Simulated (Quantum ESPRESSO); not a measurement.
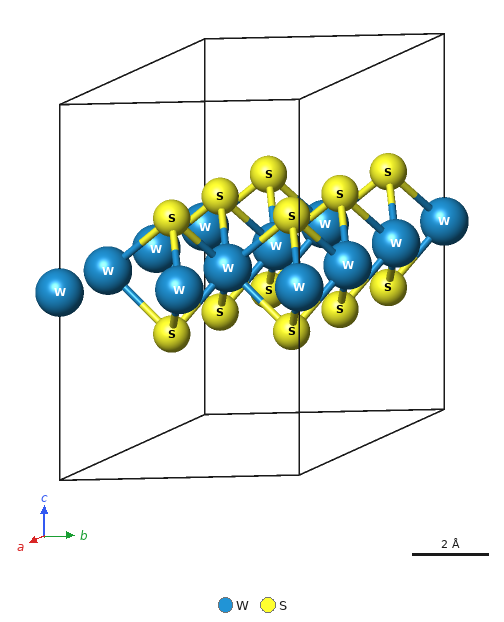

The structure as given in the input (ball-and-stick view of the 3 × 2 repeat of the cell, with the vacuum cut short, seen slightly off an axis). Near neighbours in the crystal (not all of them lie inside the picture): W has 6 S at 2.41 Å; S has 3 W at 2.41 Å.

# WS₂: band-structure run (part 1 of 2)

- system: WS₂ (3 atoms in the cell)
- method: Kohn-Sham DFT of a periodic cell, PBE, spin-orbit coupling, PseudoDojo 0.4 FR PBE standard, no spin polarisation (Quantum ESPRESSO 7.5)

The structure derives from a Materials Project entry.

### Log
```
This program is part of the open-source Quantum ESPRESSO suite
     for quantum simulation of materials; please cite
         "P. Giannozzi et al., J. Phys.:Condens. Matter 21 395502 (2009);
         "P. Giannozzi et al., J. Phys.:Condens. Matter 29 465901 (2017);
         "P. Giannozzi et al., J. Chem. Phys. 152 154105 (2020);
          URL
     in publications or presentations arising from this work. More details at

     Message from routine setup:
     using ibrav=0 with symmetry is DISCOURAGED, use correct ibrav instead

     G-vector sticks info
     --------------------
     sticks:   dense  smooth     PW     G-vecs:    dense   smooth      PW
     Sum         745     745    211                86539    86539   13433

     Using Slab Decomposition

     bravais-lattice index     =            0
     lattice parameter (alat)  =       8.0000  a.u.
     unit-cell volume          =    1003.9820 (a.u.)^3
     number of atoms/cell      =            3
     number of atomic types    =            2
     number of electrons       =        26.00
     number of Kohn-Sham states=           40
     kinetic-energy cutoff     =      74.0000  Ry
     charge density cutoff     =     296.0000  Ry
     scf convergence threshold =      6.0E-10
     mixing beta               =       0.5000
     number of iterations used =            8  plain     mixing
     Exchange-correlation= PBE
                           (   1   4   3   4   0   0   0)
     Non magnetic calculation with spin-orbit

     celldm(1)=   8.000000  celldm(2)=   0.000000  celldm(3)=   0.000000
     celldm(4)=   0.000000  celldm(5)=   0.000000  celldm(6)=   0.000000

     crystal axes: (cart. coord. in units of alat)
               a(1) = (   0.751997   0.000000   0.000000 )
               a(2) = (  -0.375998   0.651248   0.000000 )
               a(3) = (   0.000000   0.000000   4.003994 )

     reciprocal axes: (cart. coord. in units 2 pi/alat)
               b(1) = (  1.329793  0.767756 -0.000000 )
               b(2) = (  0.000000  1.535513  0.000000 )
               b(3) = (  0.000000 -0.000000  0.249751 )

     PseudoPot. # 1 for W  read from file:
     W.upf
     Pseudo is Norm-conserving + core correction, Zval = 14.0
     Generated using ONCVPSP code by D. R. Hamann
     Using radial grid of 1396 points, 14 beta functions with:
                l(1) =   0
                l(2) =   0
                l(3) =   1
                l(4) =   1
                l(5) =   1
                l(6) =   1
                l(7) =   2
                l(8) =   2
                l(9) =   2
               l(10) =   2
               l(11) =   3
               l(12) =   3
               l(13) =   3
               l(14) =   3

     PseudoPot. # 2 for S  read from file:
     S.upf
     Pseudo is Norm-conserving + core correction, Zval =  6.0
     Generated using ONCVPSP code by D. R. Hamann
     Using radial grid of 1146 points, 10 beta functions with:
                l(1) =   0
                l(2) =   0
                l(3) =   1
                l(4) =   1
                l(5) =   1
                l(6) =   1
                l(7) =   2
                l(8) =   2
                l(9) =   2
               l(10) =   2

     atomic species   valence    mass     pseudopotential
     W                14.00   183.84000     W ( 1.00)
     S                 6.00    32.06000     S ( 1.00)

     12 Sym. Ops. (no inversion) found

   Cartesian axes

     site n.     atom                  positions (alat units)
         1        W      tau(   1) = (   0.0000000   0.0000000   0.0000000  )
         2        S      tau(   2) = (  -0.0000000   0.4341655   0.3683695  )
         3        S      tau(   3) = (  -0.0000000   0.4341655   3.6356243  )

     number of k points=    28  Fermi-Dirac smearing, width (Ry)=  0.0037
                       cart. coord. in units 2pi/alat
        k(    1) = (   0.0000000   0.0000000   0.0000000), wk =   0.0050000
        k(    2) = (   0.0000000   0.0000000  -0.1248753), wk =   0.0050000
        k(    3) = (   0.0000000   0.1535513   0.0000000), wk =   0.0300000
        k(    4) = (   0.0000000   0.1535513  -0.1248753), wk =   0.0300000
        k(    5) = (   0.0000000   0.3071025   0.0000000), wk =   0.0300000
        k(    6) = (   0.0000000   0.3071025  -0.1248753), wk =   0.0300000
        k(    7) = (   0.0000000   0.4606538   0.0000000), wk =   0.0300000
        k(    8) = (   0.0000000   0.4606538  -0.1248753), wk =   0.0300000
        k(    9) = (   0.0000000   0.6142051   0.0000000), wk =   0.0300000
        k(   10) = (   0.0000000   0.6142051  -0.1248753), wk =   0.0300000
        k(   11) = (   0.0000000  -0.7677563   0.0000000), wk =   0.0150000
        k(   12) = (   0.0000000  -0.7677563  -0.1248753), wk =   0.0150000
        k(   13) = (   0.1329793   0.2303269   0.0000000), wk =   0.0300000
        k(   14) = (   0.1329793   0.2303269  -0.1248753), wk =   0.0300000
        k(   15) = (   0.1329793   0.3838782   0.0000000), wk =   0.0600000
        k(   16) = (   0.1329793   0.3838782  -0.1248753), wk =   0.0600000
        k(   17) = (   0.1329793   0.5374294   0.0000000), wk =   0.0600000
        k(   18) = (   0.1329793   0.5374294  -0.1248753), wk =   0.0600000
        k(   19) = (   0.1329793   0.6909807   0.0000000), wk =   0.0600000
        k(   20) = (   0.1329793   0.6909807  -0.1248753), wk =   0.0600000
        k(   21) = (   0.2659586   0.4606538   0.0000000), wk =   0.0300000
        k(   22) = (   0.2659586   0.4606538  -0.1248753), wk =   0.0300000
        k(   23) = (   0.2659586   0.6142051   0.0000000), wk =   0.0600000
        k(   24) = (   0.2659586   0.6142051  -0.1248753), wk =   0.0600000
        k(   25) = (   0.2659586   0.7677563   0.0000000), wk =   0.0300000
        k(   26) = (   0.2659586   0.7677563  -0.1248753), wk =   0.0300000
        k(   27) = (   0.3989379   0.6909807   0.0000000), wk =   0.0300000
        k(   28) = (   0.3989379   0.6909807  -0.1248753), wk =   0.0300000

     Dense  grid:    86539 G-vectors     FFT dimensions: (  36,  36, 180)

     Initial potential from superposition of free atoms

     starting charge      25.9994, renormalised to      26.0000

     negative rho (up, down):  1.928E-05 0.000E+00
     Starting wfcs are   36 randomized atomic wfcs +    4 random wfcs

     Self-consistent Calculation

     iteration #  1     ecut=    74.00 Ry     beta= 0.50
     Davidson diagonalization with overlap
     ethr =  1.00E-02,  avg # of iterations =  6.6

     Threshold (ethr) on eigenvalues was too large:
     Diagonalizing with lowered threshold

     Davidson diagonalization with overlap
     ethr =  3.13E-04,  avg # of iterations =  5.6

     negative rho (up, down):  7.025E-06 0.000E+00

     total energy              =    -196.30711589 Ry
     estimated scf accuracy    <       0.09184723 Ry

     iteration #  2     ecut=    74.00 Ry     beta= 0.50
     Davidson diagonalization with overlap
     ethr =  3.53E-04,  avg # of iterations =  3.6

     negative rho (up, down):  2.988E-06 0.000E+00

     total energy              =    -196.31887404 Ry
     estimated scf accuracy    <       0.01619172 Ry

     iteration #  3     ecut=    74.00 Ry     beta= 0.50
     Davidson diagonalization with overlap
     ethr =  6.23E-05,  avg # of iterations =  6.7

     negative rho (up, down):  1.546E-06 0.000E+00

     total energy              =    -196.32077857 Ry
     estimated scf accuracy    <       0.02334710 Ry

     iteration #  4     ecut=    74.00 Ry     beta= 0.50
     Davidson diagonalization with overlap
     ethr =  6.23E-05,  avg # of iterations =  2.1

     negative rho (up, down):  3.121E-08 0.000E+00

     total energy              =    -196.32416001 Ry
     estimated scf accuracy    <       0.00071955 Ry

     iteration #  5     ecut=    74.00 Ry     beta= 0.50
     Davidson diagonalization with overlap
     c_bands:  1 eigenvalues not converged
     ethr =  2.77E-06,  avg # of iterations =  7.1

     total energy              =    -196.32422935 Ry
     estimated scf accuracy    <       0.00006381 Ry

     iteration #  6     ecut=    74.00 Ry     beta= 0.50
     Davidson diagonalization with overlap
     ethr =  2.45E-07,  avg # of iterations =  3.0

     total energy              =    -196.32424429 Ry
     estimated scf accuracy    <       0.00000266 Ry

     iteration #  7     ecut=    74.00 Ry     beta= 0.50
     Davidson diagonalization with overlap
     ethr =  1.02E-08,  avg # of iterations =  4.0

     total energy              =    -196.32424559 Ry
     estimated scf accuracy    <       0.00000058 Ry

     iteration #  8     ecut=    74.00 Ry     beta= 0.50
     Davidson diagonalization with overlap
     ethr =  2.23E-09,  avg # of iterations =  2.0

     total energy              =    -196.32424573 Ry
     estimated scf accuracy    <       0.00000002 Ry

     iteration #  9     ecut=    74.00 Ry     beta= 0.50
     Davidson diagonalization with overlap
     ethr =  8.81E-11,  avg # of iterations =  3.6

     End of self-consistent calculation

          k = 0.0000 0.0000 0.0000 ( 10809 PWs)   bands (ev):

   -73.5098 -73.5098 -44.8914 -44.8914 -35.1713 -35.1713 -35.0256 -35.0256
   -14.4900 -14.4900 -12.8161 -12.8161  -6.0541  -6.0541  -2.7521  -2.7521
    -2.4914  -2.4914  -1.7845  -1.7845  -1.4736  -1.4736  -1.2591  -1.2591
     0.3211   0.3211   3.1069   3.1069   3.1556   3.1556   3.4438   3.4438
     3.4539   3.4539   5.2643   5.2643   5.7916   5.7916   5.8561   5.8561

          k = 0.0000 0.0000-0.1249 ( 10780 PWs)   bands (ev):

   -73.5098 -73.5098 -44.8914 -44.8914 -35.1713 -35.1713 -35.0256 -35.0256
   -14.4900 -14.4900 -12.8161 -12.8161  -6.0541  -6.0541  -2.7521  -2.7521
    -2.4914  -2.4914  -1.7845  -1.7845  -1.4736  -1.4736  -1.2591  -1.2591
     0.3211   0.3211   3.1069   3.1069   3.1556   3.1556   3.4438   3.4438
     3.4539   3.4539   5.3108   5.3108   5.5852   5.5852   6.0360   6.0360

          k = 0.0000 0.1536 0.0000 ( 10789 PWs)   bands (ev):

   -73.5082 -73.5082 -44.8975 -44.8975 -35.1752 -35.1752 -35.0511 -35.0511
   -14.3265 -14.3265 -12.7575 -12.7575  -5.8612  -5.8612  -3.0581  -3.0581
    -2.4531  -2.4531  -2.3295  -2.3295  -1.6168  -1.6168  -1.0930  -1.0930
     0.2211   0.2211   2.8957   2.8957   3.1226   3.1226   3.2594   3.2594
     3.5594   3.5594   5.6535   5.6535   5.9875   5.9875   6.3944   6.3944

          k = 0.0000 0.1536-0.1249 ( 10810 PWs)   bands (ev):

   -73.5082 -73.5082 -44.8975 -44.8975 -35.1752 -35.1752 -35.0511 -35.0511
   -14.3265 -14.3265 -12.7575 -12.7575  -5.8612  -5.8612  -3.0581  -3.0581
    -2.4531  -2.4531  -2.3295  -2.3295  -1.6168  -1.6168  -1.0930  -1.0930
     0.2212   0.2212   2.8957   2.8957   3.1226   3.1226   3.2594   3.2594
     3.5594   3.5594   5.7664   5.7664   5.7831   5.7831   6.5489   6.5489

          k = 0.0000 0.3071 0.0000 ( 10790 PWs)   bands (ev):

   -73.5040 -73.5040 -44.9134 -44.9134 -35.1976 -35.1976 -35.1048 -35.1048
   -13.8726 -13.8726 -12.5957 -12.5957  -5.3837  -5.3837  -3.8939  -3.8939
    -3.1533  -3.1533  -2.1815  -2.1815  -2.0050  -2.0050  -1.1762  -1.1762
    -0.2123  -0.2123   2.5653   2.5653   2.9931   2.9931   3.2693   3.2693
     4.1574   4.1574   6.2637   6.2637   6.5407   6.5407   7.3927   7.3927

          k = 0.0000 0.3071-0.1249 ( 10786 PWs)   bands (ev):

   -73.5040 -73.5040 -44.9134 -44.9134 -35.1976 -35.1976 -35.1048 -35.1048
   -13.8726 -13.8726 -12.5957 -12.5957  -5.3837  -5.3837  -3.8939  -3.8939
    -3.1533  -3.1533  -2.1815  -2.1815  -2.0050  -2.0050  -1.1762  -1.1762
    -0.2123  -0.2123   2.5654   2.5654   2.9931   2.9931   3.2693   3.2693
     4.1574   4.1574   6.3524   6.3524   6.3977   6.3977   7.7402   7.7412

          k = 0.0000 0.4607 0.0000 ( 10784 PWs)   bands (ev):

   -73.4987 -73.4987 -44.9332 -44.9332 -35.2608 -35.2608 -35.1332 -35.1332
   -13.2418 -13.2418 -12.3753 -12.3753  -5.3092  -5.3092  -4.3039  -4.3039
    -3.9511  -3.9511  -2.6808  -2.6808  -1.6075  -1.6075  -1.4283  -1.4283
    -0.7743  -0.7743   2.6561   2.6561   2.9554   2.9554   3.8129   3.8129
     4.7081   4.7081   6.9292   6.9292   7.3106   7.3106   7.6399   7.6399

          k = 0.0000 0.4607-0.1249 ( 10796 PWs)   bands (ev):

   -73.4987 -73.4987 -44.9332 -44.9332 -35.2608 -35.2608 -35.1332 -35.1332
   -13.2418 -13.2418 -12.3753 -12.3753  -5.3092  -5.3092  -4.3039  -4.3039
    -3.9511  -3.9511  -2.6808  -2.6808  -1.6075  -1.6075  -1.4283  -1.4283
    -0.7743  -0.7743   2.6561   2.6561   2.9554   2.9554   3.8129   3.8129
     4.7081   4.7081   6.9742   6.9742   7.1935   7.1935   7.7444   7.7444

          k = 0.0000 0.6142 0.0000 ( 10820 PWs)   bands (ev):

   -73.4945 -73.4945 -44.9493 -44.9493 -35.3265 -35.3265 -35.1400 -35.1400
   -12.6427 -12.6427 -12.1765 -12.1765  -5.9158  -5.9158  -4.6128  -4.6128
    -4.1232  -4.1232  -3.0305  -3.0305  -1.7515  -1.7515  -1.1809  -1.1809
    -0.7738  -0.7738   2.8982   2.8982   3.3122   3.3122   4.2817   4.2817
     5.0179   5.0179   6.2313   6.2313   7.7171   7.7171   7.8792   7.8792

          k = 0.0000 0.6142-0.1249 ( 10784 PWs)   bands (ev):

   -73.4945 -73.4945 -44.9493 -44.9493 -35.3265 -35.3265 -35.1400 -35.1400
   -12.6427 -12.6427 -12.1765 -12.1765  -5.9158  -5.9158  -4.6128  -4.6128
    -4.1232  -4.1232  -3.0305  -3.0305  -1.7515  -1.7515  -1.1809  -1.1809
    -0.7738  -0.7738   2.8982   2.8982   3.3122   3.3122   4.2817   4.2817
     5.0179   5.0179   6.2314   6.2314   7.7160   7.7160   7.8875   7.8875

          k = 0.0000-0.7678 0.0000 ( 10798 PWs)   bands (ev):

   -73.4929 -73.4929 -44.9554 -44.9554 -35.3525 -35.3525 -35.1412 -35.1412
   -12.3801 -12.3801 -12.0959 -12.0959  -6.2018  -6.2018  -4.8503  -4.8503
    -4.1396  -4.1396  -3.1514  -3.1514  -1.8197  -1.8197  -1.0552  -1.0552
    -0.5724  -0.5724   3.0543   3.0543   3.6371   3.6371   4.4333   4.4333
     5.1112   5.1112   5.4100   5.4100   7.8459   7.8459   8.2249   8.2249

          k = 0.0000-0.7678-0.1249 ( 10852 PWs)   bands (ev):

   -73.4929 -73.4929 -44.9554 -44.9554 -35.3525 -35.3525 -35.1412 -35.1412
   -12.3801 -12.3801 -12.0959 -12.0959  -6.2018  -6.2018  -4.8503  -4.8503
    -4.1396  -4.1396  -3.1514  -3.1514  -1.8197  -1.8197  -1.0552  -1.0552
    -0.5724  -0.5724   3.0543   3.0543   3.6371   3.6371   4.4333   4.4333
     5.1112   5.1112   5.4100   5.4100   7.8458   7.8458   8.2258   8.2258

          k = 0.1330 0.2303 0.0000 ( 10797 PWs)   bands (ev):
```

Time and hardware: the PBE band structure with spin-orbit coupling behind this (3 atoms in its input) took 35 min of wall time on one thread of Arm Neoverse V1. The host was shared, so the time is rough.
